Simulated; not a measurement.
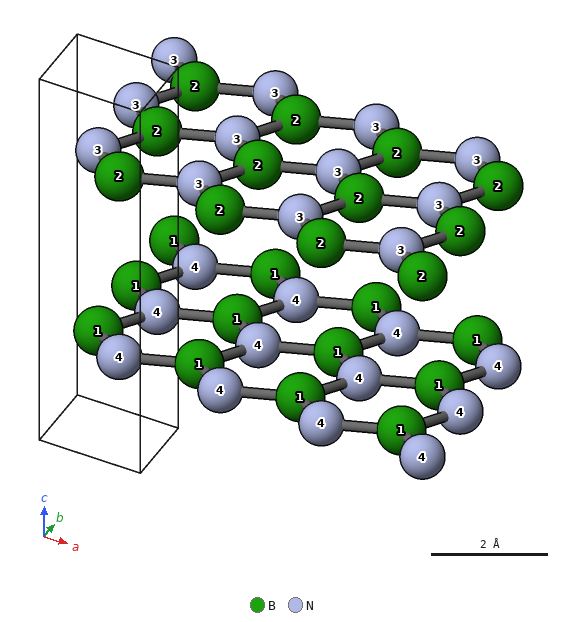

*The starting structure (ball-and-stick view of the cell of the calculation, repeated 4 × 3 × 1, seen slightly off an axis; atoms are numbered from 1 in the order of the input).*

Near neighbours in the crystal (not all of them lie inside the picture): B has 3 N at 1.44 Å; N has 3 B at 1.44 Å.

## Geometry relaxation, with input and output: BN (part 1 of 2)

The run: geometry relaxation of BN (P6₃/mmc, 4 atoms in the cell). Method and program: DFT PBE, scalar-relativistic, plane waves, PAW, no spin polarisation.

The structure derives from an entry of the Crystallography Open Database. Figures and captions count atoms from 1; the log counts them from 0 in places.

## Input file
```yaml
crystal:
  lattice:
    - [2.49824, 0.0, 0.0]
    - [-1.24912, 2.1635393048, 0.0]
    - [0.0, 0.0, 6.6357]
  atoms:
    - { symbol: B, position: [0.3333333333, 0.6666666667, 0.25] }
    - { symbol: B, position: [0.6666666667, 0.3333333333, 0.75] }
    - { symbol: "N", position: [0.3333333333, 0.6666666667, 0.75] }
    - { symbol: "N", position: [0.6666666667, 0.3333333333, 0.25] }
basis:
  ecutwfc: 420
kpoints:
  mp_grid: { grid: [12, 12, 4] }
hamiltonian:
  xc: pbe
scf:
  occupations: { method: gaussian, width: 0.02 }
output:
  forces: true
  stress: true
  eigenvalues: true
  write_density: true
  write_potential: true
  elf: true
  volumetric_format: npy
relax:
  adjacent_minimum: "off"
  f_tol: 0.005
  max_steps: 80
  cell: { stress_tol: 0.05 }
```

Machine: 1 thread of Intel Xeon @ 2.50GHz (Skylake/Cascade Lake), 192 GiB of memory available, shared host.

Launched with:
```bash
dft run input.yaml --threads 1 --pin off --max-ram 2560MiB --backend cpu --events-out ev --progress --plain --runs-dir out
```

## Log
```
Engine: dft, x86_64-unknown-linux-gnu
Pseudopotentials: kind: paw
Pseudopotential: B, paw, valence charge 3, recommended cutoff 420 eV (normal), B.paw
Pseudopotential: N, paw, valence charge 5, recommended cutoff 420 eV (normal), N.paw
Functional definition: PBE
  parameter kappa = 0.804
  parameter beta = 0.06672455060314922
  exchange = pbe_x(kappa = kappa, mu = beta*pi^2/3)
  correlation = pbe_c(beta = beta)
Crystal: 4 atoms, lattice volume = 35.866 Å³
Basis set: ecut = 420 eV, 689 PW (Γ), exchange–correlation on 36×36×90 points (8 copies of the dense FFT grid, shifted against one another)
Bands: 12, of which v1, the nominal top of the filled ones, is band 8 counted from 1 (7 counted from 0)
Symmetry: 24 space group operations
Space group: P63/mmc (ITA 194), of the structure as read, at distance tolerance 3.3e-5 Å
k-points: 57 of 576
Non-local potential: B, projectors of the file, l = 0: 2, l = 1: 2, l = 2: 1
Non-local potential: N, projectors of the file, l = 0: 2, l = 1: 2, l = 2: 1
PAW form: soft (Blöchl's): semilocal exchange-correlation on the pseudo side does not see the compensation charge
PAW one-centre angular grid: B, 110 points (default); XC on 64 Gauss nodes
PAW one-centre angular grid: N, 110 points (default); XC on 64 Gauss nodes
Initial density: superposition of atomic densities (neutral atoms: chi_scale 0, normalization atom), corrected by the library's trained network
Initial wavefunctions: pseudopotential atomic-orbital guess
Functional: x = pbe(κ = 0.804, μ = 0.2195149727645171), c = pbe(β = 0.06672455060314922)
SCF iter   1: F=—  HF=-1084.800436 eV  |F-HF|=—  |Δ(HF+E_count)|=         —  Δρ=1.47e-3  dr2=2.09e-4  ethr=1.77e-3  ⟨swp⟩=6.3  Hψ=4293  notcnv=0
preconditioner: auto → none  [insulator: Δε(μ)=4.289 eV  Ē_g=15.893 eV  σ=0.020 eV  W_gap=1.00  n_scr=4 (ndim 8)  ℏωp=24.8 eV  f_vac=0.022  D(μ)=0.00/eV (n_scr^D=0)  ε∞_Penn≈3.4]
SCF iter   2: F=—  HF=-1084.801479 eV  |F-HF|=—  |Δ(HF+E_count)|=   1.04e-3  Δρ=7.41e-4  dr2=4.20e-5  ethr=1.31e-6  ⟨swp⟩=2.2  Hψ=1755  notcnv=0
SCF iter   3: F=—  HF=-1084.801782 eV  |F-HF|=—  |Δ(HF+E_count)|=   3.04e-4  Δρ=3.30e-4  dr2=8.79e-6  ethr=2.62e-7  ⟨swp⟩=2.0  Hψ=1122  notcnv=0
iter 4 did not close the SCF: its close was put off for the readings that it lacked (scf_convergence_deferred on its scf_iter line)
SCF iter   4: F=-1084.801853 eV  HF=-1084.801853 eV  |F-HF|=3.41e-7  |Δ(HF+E_count)|=   7.07e-5  Δρ=2.37e-5  dr2=6.97e-8  ethr=5.49e-8  ⟨swp⟩=2.1  Hψ=1140  notcnv=0
iter 5 did not close the SCF: its close was put off for the readings that it lacked (scf_convergence_deferred on its scf_iter line)
SCF iter   5: F=-1084.801853 eV  HF=-1084.801853 eV  |F-HF|=5.64e-9  |Δ(HF+E_count)|=   3.73e-7  Δρ=4.65e-6  dr2=5.06e-9  ethr=4.36e-10  ⟨swp⟩=2.0  Hψ=1136  notcnv=0
SCF iter   6: F=-1084.801853 eV  HF=-1084.801853 eV  |F-HF|=2.24e-10  |Δ(HF+E_count)|=   8.04e-9  Δρ=6.04e-7  dr2=7.09e-11  ethr=3.16e-11  ⟨swp⟩=5.1  Hψ=3709  notcnv=0
SCF 1 converged in 6 iterations: F = -1084.801853 eV  dr2 = 7.09e-11
  greatest PAW one-centre occupation: 0.798 electrons in one spin orbital (limit 2), on the N atom at site 3 (counted from 0), in its partial waves of l = 0
relax step   1: F+E_penalty+E_count = -1084.80185346 eV  Δ(F+E_penalty+E_count) = +0.000e0 eV  max|allowed force component| = 1.018e-15 eV/Å  Δτ_max = 0.0000 Å  P = +5.074 GPa  Ω = 35.866 Å³  (6 SCF iters, dr2 threshold 1.00e-7 eV, accepted)
Crystal: 4 atoms, lattice volume = 37.879 Å³
Basis set: ecut = 420 eV, 737 PW (Γ), exchange–correlation on 36×36×90 points (8 copies of the dense FFT grid, shifted against one another)
Initial density: handed on by an earlier stage of this run
Initial wavefunctions: those handed on with the density
iter 1 solved again at ethr=2.01e-4 eV; its pass at ethr=3.10e-3 eV (dr2=3.22e-2 eV) is discarded
SCF iter   1: F=—  HF=-1084.827901 eV  |F-HF|=—  |Δ(HF+E_count)|=         —  Δρ=7.61e-3  dr2=3.27e-2  ethr=2.01e-4  ⟨swp⟩=1.0  Hψ=5499  notcnv=0
preconditioner: auto → none  [insulator: Δε(μ)=4.294 eV  Ē_g=15.663 eV  σ=0.020 eV  W_gap=1.00  n_scr=4 (ndim 8)  ℏωp=24.1 eV  f_vac=0.069  D(μ)=0.00/eV (n_scr^D=0)  ε∞_Penn≈3.4]
SCF iter   2: F=—  HF=-1084.820793 eV  |F-HF|=—  |Δ(HF+E_count)|=   7.11e-3  Δρ=3.82e-3  dr2=4.01e-3  ethr=2.01e-4  ⟨swp⟩=2.2  Hψ=1277  notcnv=0
SCF iter   3: F=—  HF=-1084.820598 eV  |F-HF|=—  |Δ(HF+E_count)|=   1.95e-4  Δρ=1.20e-3  dr2=6.11e-4  ethr=2.51e-5  ⟨swp⟩=2.0  Hψ=1305  notcnv=0
SCF iter   4: F=—  HF=-1084.820776 eV  |F-HF|=—  |Δ(HF+E_count)|=   1.78e-4  Δρ=3.50e-4  dr2=2.20e-5  ethr=3.82e-6  ⟨swp⟩=2.5  Hψ=1270  notcnv=0
SCF iter   5: F=—  HF=-1084.820797 eV  |F-HF|=—  |Δ(HF+E_count)|=   2.10e-5  Δρ=2.86e-5  dr2=2.58e-7  ethr=2.50e-9  ⟨swp⟩=8.5  Hψ=5653  notcnv=0
SCF iter   6: F=-1084.820797 eV  HF=-1084.820797 eV  |F-HF|=3.77e-9  |Δ(HF+E_count)|=   6.06e-8  Δρ=2.75e-6  dr2=1.20e-9  ethr=1.62e-9  ⟨swp⟩=6.0  Hψ=4069  notcnv=0
SCF 2 converged in 6 iterations: F = -1084.820797 eV  dr2 = 1.20e-9
  greatest PAW one-centre occupation: 0.797 electrons in one spin orbital (limit 2), on the N atom at site 3 (counted from 0), in its partial waves of l = 0
relax step   2: F+E_penalty+E_count = -1084.82079712 eV  Δ(F+E_penalty+E_count) = -1.894e-2 eV  max|allowed force component| = 6.453e-16 eV/Å  Δτ_max = 0.0000 Å  P = +1.514 GPa  Ω = 37.879 Å³  energy of the carried Pulay correction = -7.966e-3 eV  (6 SCF iters, dr2 threshold 4.00e-7 eV, accepted)
[... from here on the SCF iterations and repeated set-up lines of each step are left out, up to the last step ...]
SCF 3 converged in 5 iterations: F = -1084.820225 eV  dr2 = 3.20e-8
relax step   3: F+E_penalty+E_count = -1084.82022463 eV  Δ(F+E_penalty+E_count) = +5.725e-4 eV  max|allowed force component| = 1.188e-15 eV/Å  Δτ_max = 0.0000 Å  P = +0.037 GPa  Ω = 38.670 Å³  energy of the carried Pulay correction = -1.098e-2 eV  (5 SCF iters, dr2 threshold 4.00e-7 eV, accepted)
SCF 4 converged in 4 iterations: F = -1084.820189 eV  dr2 = 5.72e-10
relax step   4: F+E_penalty+E_count = -1084.82018916 eV  Δ(F+E_penalty+E_count) = +3.547e-5 eV  max|allowed force component| = 5.933e-16 eV/Å  Δτ_max = 0.0000 Å  P = +0.002 GPa  Ω = 38.679 Å³  energy of the carried Pulay correction = -1.102e-2 eV  (4 SCF iters, dr2 threshold 6.55e-9 eV, accepted)
SCF 5 converged in 6 iterations: F = -1084.840655 eV  dr2 = 1.79e-12
relax step   5: F+E_penalty+E_count = -1084.84065542 eV  Δ(F+E_penalty+E_count) = -2.047e-2 eV  max|allowed force component| = 4.452e-16 eV/Å  Δτ_max = 0.0000 Å  P = +0.710 GPa  Ω = 38.679 Å³  stress off target by 1.34e0 GPa  SCF on the basis re-selected at this cell (its energy is not comparable with the rows above)  (6 SCF iters)
SCF 6 converged in 5 iterations: F = -1084.842729 eV  dr2 = 7.42e-8
relax step   6: F+E_penalty+E_count = -1084.84272864 eV  Δ(F+E_penalty+E_count) = -2.073e-3 eV  max|allowed force component| = 1.618e-15 eV/Å  Δτ_max = 0.0000 Å  P = +0.302 GPa  Ω = 39.807 Å³  energy of the carried Pulay correction = -4.871e-3 eV  (5 SCF iters, dr2 threshold 4.00e-7 eV, accepted)
SCF 7 converged in 5 iterations: F = -1084.839306 eV  dr2 = 5.40e-8
relax step   7: F+E_penalty+E_count = -1084.83930566 eV  Δ(F+E_penalty+E_count) = +3.423e-3 eV  max|allowed force component| = 2.828e-16 eV/Å  Δτ_max = 0.0000 Å  P = -0.006 GPa  Ω = 40.914 Å³  energy of the carried Pulay correction = -1.057e-2 eV  (5 SCF iters, dr2 threshold 4.00e-7 eV, accepted)
SCF 8 converged in 6 iterations: F = -1084.853477 eV  dr2 = 6.64e-13
relax step   8: F+E_penalty+E_count = -1084.85347740 eV  Δ(F+E_penalty+E_count) = -1.417e-2 eV  max|allowed force component| = 2.828e-16 eV/Å  Δτ_max = 0.0000 Å  P = +0.160 GPa  Ω = 40.914 Å³  stress off target by 6.04e-1 GPa  SCF on the basis re-selected at this cell (its energy is not comparable with the rows above)  (6 SCF iters)
SCF 9 converged in 5 iterations: F = -1084.852177 eV  dr2 = 2.91e-8
relax step   9: F+E_penalty+E_count = -1084.85217748 eV  Δ(F+E_penalty+E_count) = +1.300e-3 eV  max|allowed force component| = 7.795e-16 eV/Å  Δτ_max = 0.0000 Å  P = +0.075 GPa  Ω = 41.884 Å³  energy of the carried Pulay correction = -3.826e-3 eV  (5 SCF iters, dr2 threshold 4.00e-7 eV, accepted)
SCF 10 converged in 5 iterations: F = -1084.850000 eV  dr2 = 1.41e-8
relax step  10: F+E_penalty+E_count = -1084.85000014 eV  Δ(F+E_penalty+E_count) = +2.177e-3 eV  max|allowed force component| = 4.597e-16 eV/Å  Δτ_max = 0.0000 Å  P = -0.004 GPa  Ω = 42.460 Å³  energy of the carried Pulay correction = -6.386e-3 eV  (5 SCF iters, dr2 threshold 1.26e-7 eV, accepted)
SCF 11 converged in 6 iterations: F = -1084.857973 eV  dr2 = 5.18e-13
relax step  11: F+E_penalty+E_count = -1084.85797295 eV  Δ(F+E_penalty+E_count) = -7.973e-3 eV  max|allowed force component| = 7.031e-16 eV/Å  Δτ_max = 0.0000 Å  P = +0.079 GPa  Ω = 42.460 Å³  stress off target by 3.20e-1 GPa  SCF on the basis re-selected at this cell (its energy is not comparable with the rows above)  (6 SCF iters)
SCF 12 converged in 5 iterations: F = -1084.856140 eV  dr2 = 1.63e-8
relax step  12: F+E_penalty+E_count = -1084.85614002 eV  Δ(F+E_penalty+E_count) = +1.833e-3 eV  max|allowed force component| = 5.031e-16 eV/Å  Δτ_max = 0.0000 Å  P = +0.029 GPa  Ω = 43.230 Å³  energy of the carried Pulay correction = -2.836e-3 eV  (5 SCF iters, dr2 threshold 2.57e-7 eV, accepted)
SCF 13 converged in 5 iterations: F = -1084.854988 eV  dr2 = 2.68e-9
relax step  13: F+E_penalty+E_count = -1084.85498844 eV  Δ(F+E_penalty+E_count) = +1.152e-3 eV  max|allowed force component| = 7.806e-16 eV/Å  Δτ_max = 0.0000 Å  P = +0.001 GPa  Ω = 43.540 Å³  energy of the carried Pulay correction = -4.071e-3 eV  (5 SCF iters, dr2 threshold 2.10e-8 eV, accepted)
SCF 14 converged in 5 iterations: F = -1084.859611 eV  dr2 = 2.83e-11
relax step  14: F+E_penalty+E_count = -1084.85961109 eV  Δ(F+E_penalty+E_count) = -4.623e-3 eV  max|allowed force component| = 8.951e-16 eV/Å  Δτ_max = 0.0000 Å  P = +0.048 GPa  Ω = 43.540 Å³  stress off target by 1.92e-1 GPa  SCF on the basis re-selected at this cell (its energy is not comparable with the rows above)  (5 SCF iters)
SCF 15 converged in 5 iterations: F = -1084.857888 eV  dr2 = 1.42e-8
relax step  15: F+E_penalty+E_count = -1084.85788754 eV  Δ(F+E_penalty+E_count) = +1.724e-3 eV  max|allowed force component| = 5.612e-16 eV/Å  Δτ_max = 0.0000 Å  P = +0.010 GPa  Ω = 44.147 Å³  energy of the carried Pulay correction = -2.168e-3 eV  (5 SCF iters, dr2 threshold 9.18e-8 eV, accepted)
SCF 16 converged in 6 iterations: F = -1084.857293 eV  dr2 = 8.37e-12
relax step  16: F+E_penalty+E_count = -1084.85729307 eV  Δ(F+E_penalty+E_count) = +5.945e-4 eV  max|allowed force component| = 2.984e-16 eV/Å  Δτ_max = 0.0000 Å  P = -0.000 GPa  Ω = 44.309 Å³  energy of the carried Pulay correction = -2.783e-3 eV  (6 SCF iters, accepted)
SCF 17 converged in 5 iterations: F = -1084.860375 eV  dr2 = 8.49e-12
relax step  17: F+E_penalty+E_count = -1084.86037542 eV  Δ(F+E_penalty+E_count) = -3.082e-3 eV  max|allowed force component| = 1.492e-16 eV/Å  Δτ_max = 0.0000 Å  P = +0.030 GPa  Ω = 44.309 Å³  stress off target by 1.24e-1 GPa  SCF on the basis re-selected at this cell (its energy is not comparable with the rows above)  (5 SCF iters)
SCF 18 converged in 5 iterations: F = -1084.859231 eV  dr2 = 3.82e-9
relax step  18: F+E_penalty+E_count = -1084.85923097 eV  Δ(F+E_penalty+E_count) = +1.144e-3 eV  max|allowed force component| = 9.928e-16 eV/Å  Δτ_max = 0.0000 Å  P = +0.012 GPa  Ω = 44.696 Å³  energy of the carried Pulay correction = -1.343e-3 eV  (5 SCF iters, dr2 threshold 3.84e-8 eV, accepted)
SCF 19 converged in 6 iterations: F = -1084.858610 eV  dr2 = 1.63e-11
relax step  19: F+E_penalty+E_count = -1084.85860996 eV  Δ(F+E_penalty+E_count) = +6.210e-4 eV  max|allowed force component| = 3.712e-16 eV/Å  Δτ_max = 0.0000 Å  P = +0.001 GPa  Ω = 44.874 Å³  energy of the carried Pulay correction = -1.985e-3 eV  (6 SCF iters, accepted)
SCF 20 converged in 5 iterations: F = -1084.860794 eV  dr2 = 4.57e-12
relax step  20: F+E_penalty+E_count = -1084.86079423 eV  Δ(F+E_penalty+E_count) = -2.184e-3 eV  max|allowed force component| = 4.903e-16 eV/Å  Δτ_max = 0.0000 Å  P = +0.022 GPa  Ω = 44.874 Å³  stress off target by 8.50e-2 GPa  SCF on the basis re-selected at this cell (its energy is not comparable with the rows above)  (5 SCF iters)
SCF 21 converged in 5 iterations: F = -1084.860063 eV  dr2 = 1.54e-9
relax step  21: F+E_penalty+E_count = -1084.86006264 eV  Δ(F+E_penalty+E_count) = +7.316e-4 eV  max|allowed force component| = 7.968e-16 eV/Å  Δτ_max = 0.0000 Å  P = +0.013 GPa  Ω = 45.117 Å³  energy of the carried Pulay correction = -8.239e-4 eV  (5 SCF iters, dr2 threshold 1.80e-8 eV, accepted)
SCF 22 converged in 6 iterations: F = -1084.859456 eV  dr2 = 1.73e-11
relax step  22: F+E_penalty+E_count = -1084.85945648 eV  Δ(F+E_penalty+E_count) = +6.062e-4 eV  max|allowed force component| = 6.684e-16 eV/Å  Δτ_max = 0.0000 Å  P = +0.002 GPa  Ω = 45.296 Å³  energy of the carried Pulay correction = -1.450e-3 eV  (6 SCF iters, accepted)
SCF 23 converged in 5 iterations: F = -1084.860965 eV  dr2 = 2.25e-12
relax step  23: F+E_penalty+E_count = -1084.86096533 eV  Δ(F+E_penalty+E_count) = -1.509e-3 eV  max|allowed force component| = 6.465e-16 eV/Å  Δτ_max = 0.0000 Å  P = +0.016 GPa  Ω = 45.296 Å³  stress off target by 6.11e-2 GPa  SCF on the basis re-selected at this cell (its energy is not comparable with the rows above)  (5 SCF iters)
SCF 24 converged in 2 iterations: F = -1084.860965 eV  dr2 = 3.80e-11
relax step  24: F+E_penalty+E_count = -1084.86096537 eV  Δ(F+E_penalty+E_count) = -3.200e-8 eV  max|allowed force component| = 1.724e-16 eV/Å  Δτ_max = 0.0000 Å  P = +0.016 GPa  Ω = 45.296 Å³  energy of the carried Pulay correction = +1.757e-8 eV  (2 SCF iters, accepted)
SCF 25 converged in 5 iterations: F = -1084.860437 eV  dr2 = 6.33e-10
relax step  25: F+E_penalty+E_count = -1084.86043690 eV  Δ(F+E_penalty+E_count) = +5.285e-4 eV  max|allowed force component| = 3.805e-16 eV/Å  Δτ_max = 0.0000 Å  P = +0.012 GPa  Ω = 45.468 Å³  energy of the carried Pulay correction = -5.770e-4 eV  (5 SCF iters, dr2 threshold 9.33e-9 eV, accepted)
SCF 26 converged in 4 iterations: F = -1084.861001 eV  dr2 = 2.37e-11
relax step  26: F+E_penalty+E_count = -1084.86100129 eV  Δ(F+E_penalty+E_count) = -5.644e-4 eV  max|allowed force component| = 4.337e-16 eV/Å  Δτ_max = 0.0000 Å  P = +0.016 GPa  Ω = 45.468 Å³  stress off target by 5.15e-2 GPa  SCF on the basis re-selected at this cell (its energy is not comparable with the rows above)  (4 SCF iters)
SCF 27 converged in 6 iterations: F = -1084.860119 eV  dr2 = 4.91e-11
relax step  27: F+E_penalty+E_count = -1084.86011947 eV  Δ(F+E_penalty+E_count) = +8.818e-4 eV  max|allowed force component| = 4.661e-16 eV/Å  Δτ_max = 0.0000 Å  P = -0.025 GPa  Ω = 45.743 Å³  energy of the carried Pulay correction = -9.069e-4 eV  (6 SCF iters, dr2 threshold 6.64e-9 eV, accepted)
iter 1 solved again at ethr=1.62e-8 eV; its pass at ethr=3.10e-3 eV (dr2=2.59e-6 eV) is discarded
SCF iter   1: F=—  HF=-1084.861050 eV  |F-HF|=—  |Δ(HF+E_count)|=         —  Δρ=4.36e-5  dr2=1.13e-7  ethr=1.62e-8  ⟨swp⟩=3.5  Hψ=6526  notcnv=0
preconditioner: auto → none  [insulator: Δε(μ)=4.392 eV  Ē_g=15.341 eV  σ=0.020 eV  W_gap=1.00  n_scr=6 (ndim 8)  ℏωp=22.0 eV  f_vac=0.233  D(μ)=0.00/eV (n_scr^D=0)  ε∞_Penn≈3.0]
SCF iter   2: F=—  HF=-1084.861071 eV  |F-HF|=—  |Δ(HF+E_count)|=   2.12e-5  Δρ=2.13e-5  dr2=2.77e-8  ethr=7.04e-10  ⟨swp⟩=2.0  Hψ=1140  notcnv=0
SCF iter   3: F=—  HF=-1084.861071 eV  |F-HF|=—  |Δ(HF+E_count)|=   2.34e-7  Δρ=6.97e-6  dr2=8.63e-9  ethr=1.73e-10  ⟨swp⟩=2.0  Hψ=1124  notcnv=0
SCF iter   4: F=—  HF=-1084.861071 eV  |F-HF|=—  |Δ(HF+E_count)|=   1.40e-8  Δρ=8.53e-7  dr2=8.41e-11  ethr=5.39e-11  ⟨swp⟩=2.0  Hψ=1140  notcnv=0
SCF iter   5: F=-1084.861071 eV  HF=-1084.861071 eV  |F-HF|=5.68e-12  |Δ(HF+E_count)|=  2.90e-10  Δρ=8.70e-8  dr2=1.01e-12  ethr=1.00e-12  ⟨swp⟩=5.9  Hψ=2905  notcnv=0
SCF 28 converged in 5 iterations: F = -1084.861071 eV  dr2 = 1.01e-12
relax step  28: F+E_penalty+E_count = -1084.86107105 eV  Δ(F+E_penalty+E_count) = -9.516e-4 eV  max|allowed force component| = 3.955e-16 eV/Å  Δτ_max = 0.0000 Å  P = +0.006 GPa  Ω = 45.743 Å³  stress off target by 3.62e-2 GPa  SCF on the basis re-selected at this cell (its energy is not comparable with the rows above)  (5 SCF iters)
```

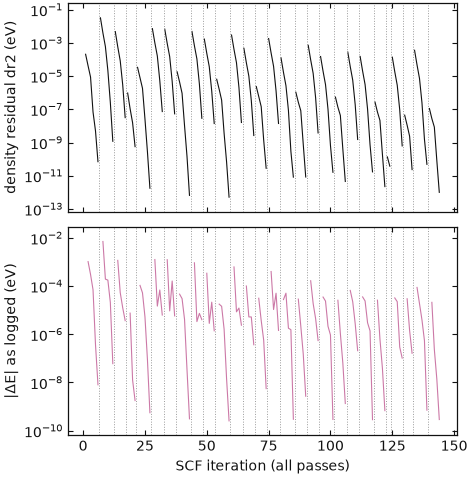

*Convergence of the self-consistent field: density residual dr2 and size of the energy change against the SCF iteration. The dotted lines part the SCF passes of the relaxation: geometry steps, rejected trials and re-solves on a re-selected basis.*

The 28 passes take 2 to 6 iterations each, 144 in all.
